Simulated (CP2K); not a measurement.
## SrC2: 6 runs along one coordinate

System: SrC2 (R-3m, 3 atoms in the cell).
Method: Kohn-Sham DFT of a periodic cell, PBE, GTH-PBE with UZH-TZVP basis, no spin polarisation (CP2K 2026.2).

The 6 runs differ only in the geometry, by an even scaling of the cell at fixed fractional positions. The structure derives from a Materials Project entry.

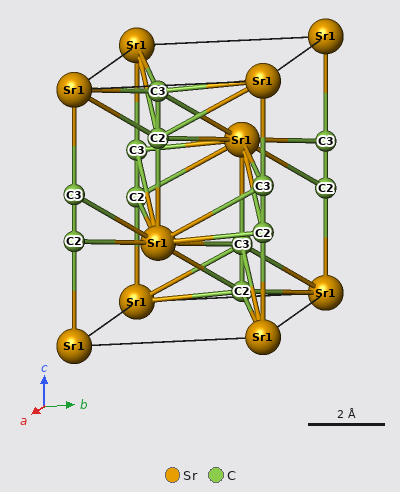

Figure 1. The structure of run 4 (ball-and-stick view of the cell 3 times as large as that of the calculation, set on its symmetry axes, seen slightly off an axis; atoms are numbered from 1 in the order of the input).

**Input of run 4**
```
&GLOBAL
  PROJECT src2_eos
  RUN_TYPE ENERGY_FORCE
  PRINT_LEVEL LOW
&END GLOBAL
&FORCE_EVAL
  METHOD QS
  STRESS_TENSOR ANALYTICAL
  &DFT
    BASIS_SET_FILE_NAME BASIS_MOLOPT_UZH
    POTENTIAL_FILE_NAME POTENTIAL_UZH
    WFN_RESTART_FILE_NAME previous-RESTART.kp
    &MGRID
      CUTOFF 600
      REL_CUTOFF 60
      NGRIDS 5
    &END MGRID
    &QS
      METHOD GPW
      EPS_DEFAULT 1.0E-10
    &END QS
    &KPOINTS
      SCHEME MONKHORST-PACK 7 7 7
      GAMMA_CENTERED T
      SYMMETRY T
      SYMMETRY_BACKEND SPGLIB
    &END KPOINTS
    &SCF
      SCF_GUESS RESTART
      EPS_SCF 1.0E-6
      MAX_SCF 100
      ADDED_MOS 12
      CHOLESKY OFF
      EPS_EIGVAL 1.0E-7
      &DIAGONALIZATION ON
        ALGORITHM STANDARD
      &END DIAGONALIZATION
      &MIXING ON
        METHOD BROYDEN_MIXING
        ALPHA 0.4
        BETA 1.5
        NBUFFER 8
      &END MIXING
      &SMEAR ON
        METHOD FERMI_DIRAC
        ELECTRONIC_TEMPERATURE [K] 580.226
      &END SMEAR
    &END SCF
    &XC
      &XC_FUNCTIONAL
        &GGA_X_PBE
        &END GGA_X_PBE
        &GGA_C_PBE
        &END GGA_C_PBE
      &END XC_FUNCTIONAL
    &END XC
    &PRINT
      &KPOINTS ON
      &END KPOINTS
      &MULLIKEN ON
      &END MULLIKEN
      &MO ON
        ENERGIES T
        OCCUPATION_NUMBERS T
        &EACH
          QS_SCF 0
        &END EACH
        ADD_LAST NUMERIC
      &END MO
    &END PRINT
  &END DFT
  &SUBSYS
    &CELL
      A 3.7353609432 0.0000000000 0.0000000000
      B 0.2973310005 3.7235085139 0.0000000000
      C 0.2973310004 0.2745348584 3.7133739731
      PERIODIC XYZ
    &END CELL
    &COORD
      Sr  0.0000000000 0.0000000000 0.0000000000
      C   1.7685632313 1.6329688311 1.5166978923
      C   2.5614597128 2.3650745412 2.1966760808
    &END COORD
    &KIND Sr
      BASIS_SET TZVP-MOLOPT-PBE-GTH-q10
      POTENTIAL GTH-PBE-q10
    &END KIND
    &KIND C
      BASIS_SET TZVP-MOLOPT-PBE-GTH-q4
      POTENTIAL GTH-PBE-q4
    &END KIND
    &PRINT
      &ATOMIC_COORDINATES ON
      &END ATOMIC_COORDINATES
      &CELL ON
      &END CELL
    &END PRINT
  &END SUBSYS
  &PRINT
    &FORCES ON
    &END FORCES
    &STRESS_TENSOR ON
    &END STRESS_TENSOR
  &END PRINT
&END FORCE_EVAL
```

Command:
```bash
OMP_NUM_THREADS=1 cp2k.psmp -i src2_eos.inp -o src2_eos.out
```

Run 2 differs from it as follows:
```diff
-      A 3.7353609432 0.0000000000 0.0000000000
-      B 0.2973310005 3.7235085139 0.0000000000
-      C 0.2973310004 0.2745348584 3.7133739731
+      A 3.6606335910 0.0000000000 0.0000000000
+      B 0.2913827779 3.6490182741 0.0000000000
+      C 0.2913827778 0.2690426815 3.6390864788
-      C   1.7685632313 1.6329688311 1.5166978923
-      C   2.5614597128 2.3650745412 2.1966760808
+      C   1.7331824343 1.6003006528 1.4863557596
+      C   2.5102167124 2.3177603028 2.1527307192
```

**Results, with one run withheld**

| run | volume per atom (Å³) | free energy per atom, from the lowest run given (meV) | pressure (GPa) | gap on the mesh (eV) |
| --- | --- | --- | --- | --- |
| 1 | 15.866 | 22.91 | 6.97 | 1.68 |
| 2 | 16.203 | ? | ? | ? |
| 3 | 16.541 | 3.10 | 2.59 | 1.75 |
| 4 | 17.216 | 0.00 | −1.01 | 1.82 |
| 5 | 17.554 | 3.80 | −2.57 | 1.85 |
| 6 | 17.891 | 10.73 | −3.99 | 1.88 |

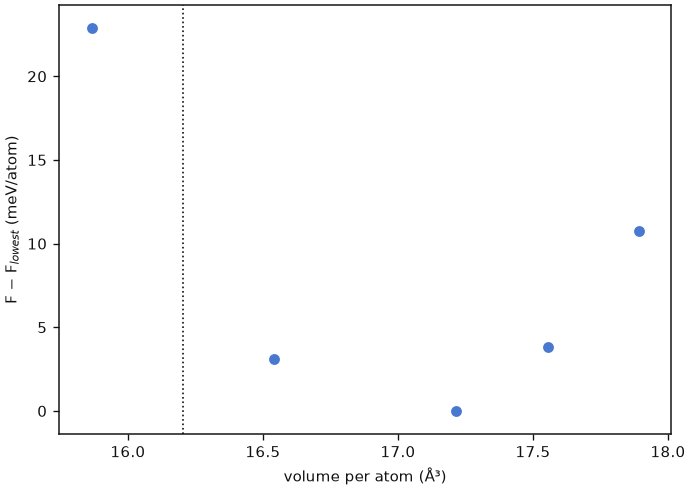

Figure 2. Free energy per atom of the runs given; the dotted line marks run 2.

Estimate the energy of run 2 from the others.

A cubic polynomial in V^(−2/3) (the Birch–Murnaghan form), fitted to the 5 runs given, misses them by under 0.01 meV per atom. With x = V^(−2/3) − 0.15133 Å⁻², it reads F = −0.63138 + 146.47 x + 4.5613e+05 x² − 3.808e+05 x³ (meV per atom). At run 2 it gives 10.73 meV per atom, and the run itself gives 10.69. The slope of the fit gives a pressure −dF/dV of 4.67 GPa there, and the run prints 4.68 GPa. The fit has its minimum at 17.014 Å³ per atom, where V d²F/dV² gives 87.3 GPa. Cell shape and fractional positions are held, so this is the stiffness under even scaling; the relaxed bulk modulus wasn't computed. The gap on the mesh goes, without turning, from 1.68 eV in run 1 to 1.88 eV in run 6; run 2 has 1.72 eV. These are gaps of this functional on this mesh, which can miss the band edges; they aren't the measured gap.

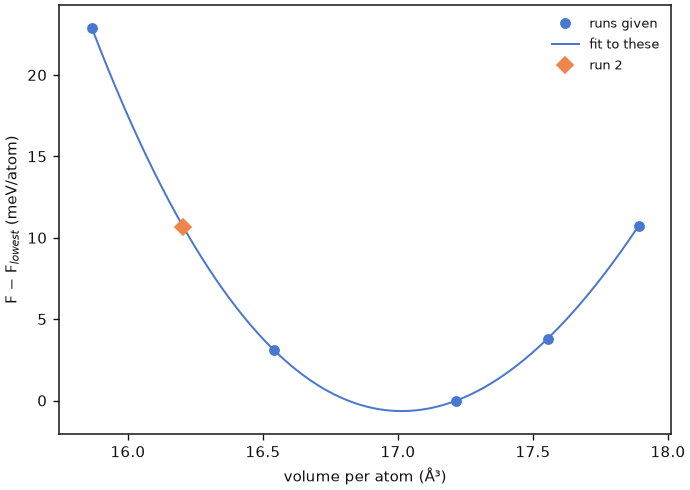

Figure 3. The fit and the withheld run.

**Some lines of the output (run 2)**
```
[...]
 CELL| Volume [angstrom^3]:                                            48.609894
 CELL_REF| Volume [angstrom^3]:                                        48.609894
                        Smear method:                                FERMI_DIRAC
  Step     Update method      Time    Convergence         Total energy    Change
  Fermi energy:                                                 0.23184481380944
  Total energy:                                               -42.02976507740093
  Total energy (extrapolated to T->0):                        -42.02976507735413
 MO| E(Fermi):            0.231845 a.u.          6.308818 eV
 MO| Band gap:            0.174150 a.u.          4.738866 eV
 MO| Band gap:            0.196515 a.u.          5.347435 eV
```

Timing: 6 timed runs behind this (PBE single point; inputs of 3 atoms) took 39 to 43 s of wall time each (median 41 s), on one thread of Arm Neoverse N1. The hosts were shared, so the times are rough.
